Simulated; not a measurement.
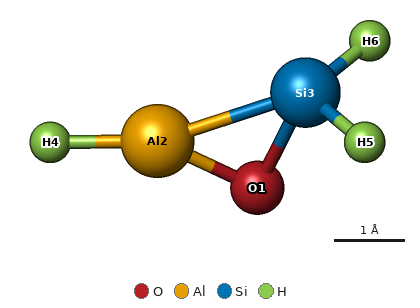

Fig. 1: The starting structure (ball-and-stick view, seen at a tilt; atoms are numbered from 1 in the order of the input). Sticks mark near contacts.

# Geometry relaxation of AlSiH3O

AlSiH3O, SMILES [O]1[AlH][SiH2]1, computed with RKS PBE0-D4/def2-TZVP.

Figures and captions count atoms from 1; the log counts them from 0 in places.

Input file:
```yaml
crystal:
  periodic: [false, false, false]
  atoms:
    - {symbol: O, position_ang: [-0.907140, -0.702470, -0.239520]}
    - {symbol: Al, position_ang: [0.593070, -1.231670, 0.245460]}
    - {symbol: Si, position_ang: [-0.048650, 0.992380, -0.067250]}
    - {symbol: H, position_ang: [1.507800, -2.431510, 0.590900]}
    - {symbol: H, position_ang: [-0.229180, 1.627630, -1.383740]}
    - {symbol: H, position_ang: [-0.915910, 1.745640, 0.854150]}
basis:
  gaussian: {orbitals: def2-TZVP}
hamiltonian: {xc: pbe0, dispersion: d4}
relax: {f_tol: 0.005, max_steps: 200}
```

Run on 2 threads of Arm Neoverse V2, 23 GiB of memory available, shared host.

Command:
```bash
dft run in.yaml --threads 2 --pin off --events-out ev --progress --plain --max-ram 4352MiB
```

The program's output:
```
Functional definition: PBE0
  name "PBE0"
  cite "Adamo & Barone, J. Chem. Phys. 110, 6158 (1999) doi:10.1063/1.478522"
  cite "Perdew, Burke & Ernzerhof, Phys. Rev. Lett. 77, 3865 (1996) doi:10.1103/PhysRevLett.77.3865"
  parent pbe
  parameter a = 0.25
  parameter kappa = 0.804
  parameter beta = 0.06672455060314922
  exchange = (1 - a)*pbe_x(kappa = kappa, mu = beta*pi^2/3) + a*exact_x
  correlation = pbe_c(beta = beta)
830 factors; their error is unknown
mean field evaluation 1: about -16555.5102 eV, gradient 6.4e1 eV
mean field evaluation 2: about -16463.4733 eV, gradient 1.8e2 eV
mean field evaluation 4: about -16562.9573 eV, gradient 5.4e0 eV
mean field evaluation 8: about -16563.0415 eV, gradient 1.3e-1 eV
mean field evaluation 16: about -16563.0911 eV, gradient 5.6e-5 eV
mean field -16563.09113646 eV, -608.6823723986 hartree, gradient 5.6e-5 eV, S^2 0.000000; 0 other end points of the search recorded, 0 dependent functions left out
the calculation of the forces begins
reference -16563.09116787 eV, -608.6823735527 hartree; 19, 19 occupied and 104, 104 virtual orbitals, 830 factors
relax step   1: F+E_penalty+E_count = -16563.17996679 eV  Δ(F+E_penalty+E_count) = +0.000e0 eV  max|allowed force component| = 2.297e0 eV/Å  Δτ_max = 0.0000 Å  (26 SCF iters, accepted)
these checks for a lower state are left out or cut short: starts, cluster_reference, orbital_swaps, neighbouring_geometries, increment
830 factors; their error is unknown
mean field -16563.27911367 eV, -608.6892804336 hartree, gradient 7.3e-6 eV, S^2 0.000000; 0 other end points of the search recorded, 0 dependent functions left out
the calculation of the forces begins
reference -16563.27914522 eV, -608.6892815929 hartree; 19, 19 occupied and 104, 104 virtual orbitals, 830 factors
relax step   2: F+E_penalty+E_count = -16563.36776837 eV  Δ(F+E_penalty+E_count) = -1.878e-1 eV  max|allowed force component| = 1.769e0 eV/Å  Δτ_max = 0.0929 Å  (29 SCF iters, accepted)
these checks for a lower state are left out or cut short: starts, cluster_reference, orbital_swaps, neighbouring_geometries, increment
830 factors; their error is unknown
mean field evaluation 32: about -16563.3748 eV, gradient 1.7e-5 eV
mean field -16563.37480532 eV, -608.6927970368 hartree, gradient 1.7e-5 eV, S^2 0.000000; 0 other end points of the search recorded, 0 dependent functions left out
the calculation of the forces begins
reference -16563.37483679 eV, -608.6927981933 hartree; 19, 19 occupied and 104, 104 virtual orbitals, 830 factors
relax step   3: F+E_penalty+E_count = -16563.46332703 eV  Δ(F+E_penalty+E_count) = -9.556e-2 eV  max|allowed force component| = 2.205e0 eV/Å  Δτ_max = 0.1997 Å  (34 SCF iters, accepted)
these checks for a lower state are left out or cut short: starts, cluster_reference, orbital_swaps, neighbouring_geometries, increment
830 factors; their error is unknown
mean field -16563.47643264 eV, -608.6965317720 hartree, gradient 2.1e-5 eV, S^2 0.000000; 0 other end points of the search recorded, 0 dependent functions left out
the calculation of the forces begins
reference -16563.47646440 eV, -608.6965329392 hartree; 19, 19 occupied and 104, 104 virtual orbitals, 830 factors
relax step   4: F+E_penalty+E_count = -16563.56566285 eV  Δ(F+E_penalty+E_count) = -1.023e-1 eV  max|allowed force component| = 1.395e0 eV/Å  Δτ_max = 0.1008 Å  (35 SCF iters, accepted)
these checks for a lower state are left out or cut short: starts, cluster_reference, orbital_swaps, neighbouring_geometries, increment
830 factors; their error is unknown
mean field -16563.51713958 eV, -608.6980277243 hartree, gradient 2.1e-5 eV, S^2 0.000000; 0 other end points of the search recorded, 0 dependent functions left out
the calculation of the forces begins
reference -16563.51717145 eV, -608.6980288957 hartree; 19, 19 occupied and 104, 104 virtual orbitals, 830 factors
relax step   5: F+E_penalty+E_count = -16563.60594430 eV  Δ(F+E_penalty+E_count) = -4.028e-2 eV  max|allowed force component| = 2.337e-1 eV/Å  Δτ_max = 0.0426 Å  (29 SCF iters, accepted)
these checks for a lower state are left out or cut short: starts, cluster_reference, orbital_swaps, neighbouring_geometries, increment
830 factors; their error is unknown
mean field -16563.51991704 eV, -608.6981297940 hartree, gradient 2.0e-5 eV, S^2 0.000000; 0 other end points of the search recorded, 0 dependent functions left out
the calculation of the forces begins
reference -16563.51994883 eV, -608.6981309626 hartree; 19, 19 occupied and 104, 104 virtual orbitals, 830 factors
relax step   6: F+E_penalty+E_count = -16563.60880559 eV  Δ(F+E_penalty+E_count) = -2.861e-3 eV  max|allowed force component| = 2.126e-2 eV/Å  Δτ_max = 0.0174 Å  (30 SCF iters, accepted)
these checks for a lower state are left out or cut short: starts, cluster_reference, orbital_swaps, neighbouring_geometries, increment
830 factors; their error is unknown
mean field -16563.51996671 eV, -608.6981316195 hartree, gradient 2.0e-5 eV, S^2 0.000000; 0 other end points of the search recorded, 0 dependent functions left out
the calculation of the forces begins
reference -16563.51999851 eV, -608.6981327882 hartree; 19, 19 occupied and 104, 104 virtual orbitals, 830 factors
relax step   7: F+E_penalty+E_count = -16563.60887165 eV  Δ(F+E_penalty+E_count) = -6.606e-5 eV  max|allowed force component| = 6.257e-3 eV/Å  Δτ_max = 0.0052 Å  (30 SCF iters, accepted)
these checks for a lower state are left out or cut short: starts, cluster_reference, orbital_swaps, neighbouring_geometries, increment
830 factors; their error is unknown
mean field evaluation 64: about -16563.5200 eV, gradient 3.7e-5 eV
mean field -16563.51997838 eV, -608.6981320485 hartree, gradient 8.6e-6 eV, S^2 0.000000; 0 other end points of the search recorded, 0 dependent functions left out
the calculation of the forces begins
reference -16563.52001018 eV, -608.6981332172 hartree; 19, 19 occupied and 104, 104 virtual orbitals, 830 factors
relax step   8: F+E_penalty+E_count = -16563.60888120 eV  Δ(F+E_penalty+E_count) = -9.550e-6 eV  max|allowed force component| = 2.329e-3 eV/Å  Δτ_max = 0.0017 Å  (23 SCF iters, accepted)
```

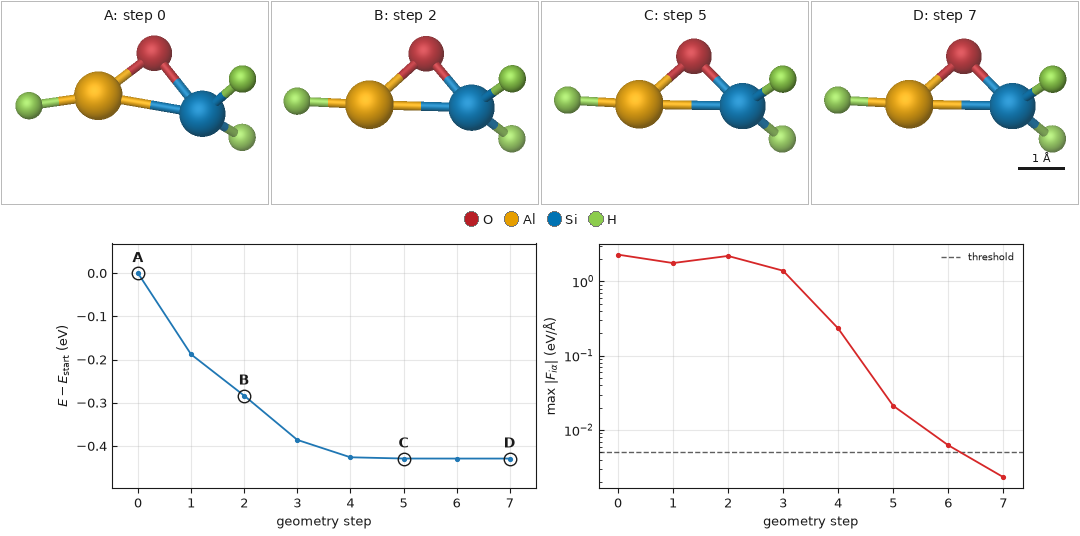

Fig. 2: Frames of the relaxation (ball-and-stick view, seen at a tilt) above the curves, on which the letters mark them (the first geometry is step 0 here and step 1 in the log).

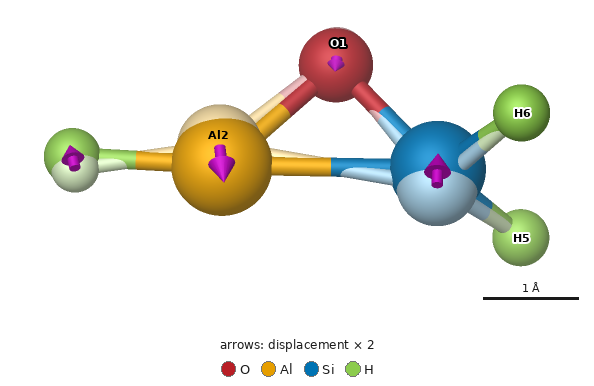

Fig. 3: Start (faint) and end (solid) with the displacements as pink arrows, magnified 2 times (ball-and-stick view, seen at a tilt). The two geometries are laid on each other by the best rigid fit. Al2 moves most after the best rigid fit: 0.22 Å. By element the largest moves are Al 0.22 Å, Si 0.20 Å, H 0.15 Å, O 0.08 Å. Distances before and after: O1–Si3 1.908 → 1.688 Å, O1–Al2 1.663 → 1.740 Å, Al2–Si3 2.336 → 2.271 Å, Al2–H4 1.548 → 1.577 Å. Among the angles that change: Si3–Al2–H4 158.5° → 177.4°, O1–Al2–H4 147.7° → 129.8°, O1–Si3–H5 104.3° → 114.5°. Over 7 geometry steps the energy falls by 0.429 eV. The largest force component goes from 2.3 to 0.0023 eV/Å. (Atoms are counted from 1 in the order of the input.)

```
830 factors; their error is unknown
mean field -16563.51997838 eV, -608.6981320485 hartree, gradient 9.0e-6 eV, S^2 0.000000; 1 other end points of the search recorded, 0 dependent functions left out
the calculation of the forces begins
reference -16563.52001018 eV, -608.6981332172 hartree; 19, 19 occupied and 104, 104 virtual orbitals, 830 factors
Total energy: -16563.60891300 eV, -608.7014003354 hartree
Atom 0 at    -0.833956    -0.671562    -0.220114 Å, force     0.000333    -0.000471     0.000237 eV/Å
Atom 1 at     0.770682    -1.103695     0.294579 Å, force    -0.000810     0.001470    -0.000401 eV/Å
Atom 2 at    -0.221192     0.898064    -0.115201 Å, force    -0.000026    -0.000623    -0.000250 eV/Å
Atom 3 at     1.397579    -2.526350     0.561757 Å, force     0.000353    -0.000974     0.000231 eV/Å
Atom 4 at    -0.205545     1.641214    -1.405629 Å, force     0.000796     0.000233    -0.002146 eV/Å
Atom 5 at    -0.907578     1.762330     0.884608 Å, force    -0.000646     0.000365     0.002329 eV/Å
Dipole moment:     0.322497    -0.074143     0.102816 e Å
```

Trajectory as extended XYZ (Å, eV, eV/Å), 8 frames, from step=1 to step=8:
```
6
Properties=species:S:1:pos:R:3:forces:R:3 step=1 energy=-16563.17997
O    -0.9071   -0.7025   -0.2395    0.1043   1.5176  -0.0521
Al    0.5931   -1.2317    0.2455    0.6928   0.6443   0.1828
Si   -0.0486    0.9924   -0.0673   -1.0620  -2.2972  -0.2072
H     1.5078   -2.4315    0.5909    0.0664  -0.4064   0.0402
H    -0.2292    1.6276   -1.3837    0.1857   0.2541  -0.2669
H    -0.9159    1.7456    0.8541    0.0128   0.2876   0.3032
6
Properties=species:S:1:pos:R:3:forces:R:3 step=2 energy=-16563.36777
O    -0.9088   -0.7221   -0.2411   -0.0804   1.5901  -0.1064
Al    0.6182   -1.2019    0.2536    0.8486   0.3208   0.2404
Si   -0.1297    0.9533   -0.0904   -0.7403  -1.7691  -0.1326
H     1.5077   -2.4482    0.5916   -0.0935  -0.1886  -0.0178
H    -0.1915    1.6487   -1.4083    0.0160   0.0269   0.0669
H    -0.8959    1.7703    0.8945    0.0496   0.0199  -0.0505
6
Properties=species:S:1:pos:R:3:forces:R:3 step=3 energy=-16563.46333
O    -0.9164   -0.6590   -0.2457    2.2051   0.3690   0.6546
Al    0.7804   -1.0939    0.2969   -1.2743  -0.3611  -0.3709
Si   -0.1756    0.8989   -0.1015   -1.3075  -0.2852  -0.3782
H     1.4251   -2.5261    0.5701   -0.0843   0.2424  -0.0386
H    -0.2039    1.6291   -1.4108    0.1945   0.0250   0.1792
H    -0.9096    1.7510    0.8909    0.2665   0.0098  -0.0463
6
Properties=species:S:1:pos:R:3:forces:R:3 step=4 energy=-16563.56566
O    -0.8216   -0.6401   -0.2173   -1.0201  -1.2022  -0.2505
Al    0.7540   -1.1047    0.2878    0.6678  -0.1987   0.2198
Si   -0.2298    0.8831   -0.1169    0.4569   1.3955   0.0663
H     1.4043   -2.5204    0.5642   -0.0941   0.0121  -0.0314
H    -0.2004    1.6301   -1.4093   -0.0253   0.0004   0.0568
H    -0.9065    1.7519    0.8914    0.0148  -0.0069  -0.0610
6
Properties=species:S:1:pos:R:3:forces:R:3 step=5 energy=-16563.60594
O    -0.8248   -0.6825   -0.2191    0.0187   0.2189   0.0024
Al    0.7809   -1.1016    0.3059   -0.0502   0.0383  -0.0461
Si   -0.2290    0.9010   -0.1192    0.0602  -0.2337   0.0411
H     1.3912   -2.5386    0.5570    0.0061   0.0547   0.0098
H    -0.2104    1.6510   -1.4064   -0.0106  -0.0419  -0.0035
H    -0.9080    1.7706    0.8818   -0.0242  -0.0363  -0.0037
6
Properties=species:S:1:pos:R:3:forces:R:3 step=6 energy=-16563.60881
O    -0.8347   -0.6704   -0.2178    0.0213  -0.0034  -0.0005
Al    0.7718   -1.1045    0.2914   -0.0186   0.0078   0.0077
Si   -0.2206    0.8992   -0.1141   -0.0076  -0.0157  -0.0044
H     1.3981   -2.5278    0.5622   -0.0044   0.0104  -0.0059
H    -0.2042    1.6404   -1.4060   -0.0011   0.0016   0.0041
H    -0.9104    1.7632    0.8842    0.0104  -0.0008  -0.0010
6
Properties=species:S:1:pos:R:3:forces:R:3 step=7 energy=-16563.60887
O    -0.8338   -0.6713   -0.2209   -0.0027  -0.0043   0.0026
Al    0.7700   -1.1034    0.2961    0.0053  -0.0044  -0.0044
Si   -0.2210    0.8982   -0.1154   -0.0024   0.0063  -0.0009
H     1.3979   -2.5263    0.5612   -0.0020   0.0022   0.0015
H    -0.2059    1.6409   -1.4063    0.0021   0.0001   0.0034
H    -0.9072    1.7620    0.8853   -0.0003   0.0001  -0.0022
6
Properties=species:S:1:pos:R:3:forces:R:3 step=8 energy=-16563.60888
O    -0.8340   -0.6716   -0.2201    0.0003  -0.0005   0.0002
Al    0.7707   -1.1037    0.2946   -0.0008   0.0015  -0.0004
Si   -0.2212    0.8981   -0.1152    0.0000  -0.0006  -0.0003
H     1.3976   -2.5263    0.5618    0.0004  -0.0010   0.0002
H    -0.2055    1.6412   -1.4056    0.0008   0.0002  -0.0021
H    -0.9076    1.7623    0.8846   -0.0006   0.0004   0.0023
```

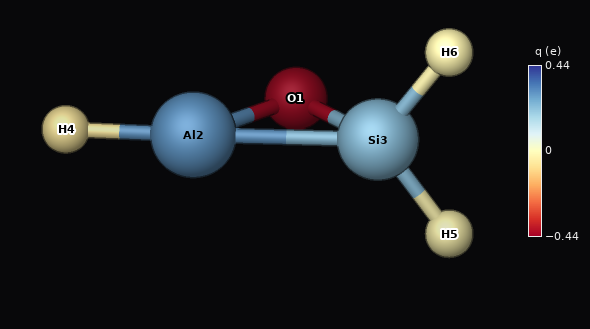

Fig. 4: Mulliken charges, as the colour of each atom (ball-and-stick view, seen at a tilt; atoms are numbered from 1 in the order of the input). By element: O −0.42, Al +0.30, Si +0.23 and H −0.06 to −0.03 e.

Key numbers:

- outcome: converged
- total energy: −16563.6089 eV
- mean-field energy: −16563.5200 eV
- dispersion energy: −0.0889 eV
- SCF solution under orbital rotations: stable
- largest force (length of the vector) at the end: 0.002 eV/Å
- dipole moment: 1.66 D
- wall time: 17 s (CPU time 32 s)
- peak memory: 0.2 GiB
